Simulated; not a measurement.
Input of the run:

```
crystal:
  lattice:
    - [4.105182, 0.0, 0.0]
    - [0.0, 4.105182, 0.0]
    - [0.0, 0.0, 2.891313]
  atoms:
    - { symbol: Al, position: [0.5, 0.0, 0.5] }
    - { symbol: Al, position: [0.0, 0.5, 0.5] }
    - { symbol: Cu, position: [0.0, 0.0, 0.0] }
basis:
  ecutwfc: 420
kpoints:
  mp_grid: { grid: [4, 4, 6] }
hamiltonian:
  xc: pbe
scf:
  occupations: { method: gaussian, width: 0.1 }
  convergence: { dr2_threshold: "1e-4 eV" }
output:
  forces: true
  stress: true
  eigenvalues: true
  dos: { projected: true }
```

Run as:
```bash
dft run input.yaml --threads 1 --pin off --max-ram 1331MiB --backend cpu --events-out ev --progress --plain --runs-dir out
```

What does the calculation give for the electronic structure?

It is a metal. The density of states at the Fermi level is about 0.88 per eV and cell (mean within 0.25 eV), or 0.29 per atom. By projected weight, the states within 0.3 eV of the Fermi level are Al 3p (70 %) and Al 3s (15 %). The tallest peak in the window is at −4.1 eV; by projected weight it is Cu 3d almost alone.

The k mesh is coarse for this system.

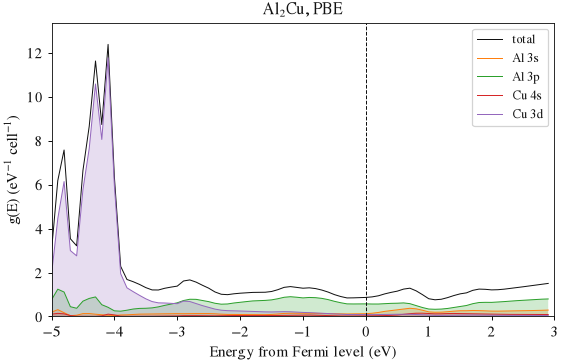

Density of states. Energies are counted from the Fermi level. The partial curves are projected on Löwdin-orthogonalised atomic shells.

Time and hardware: the PBE single point behind this (3 atoms in its input) took 3.4 s of wall time on one thread (processor not recorded). The program was a development build.
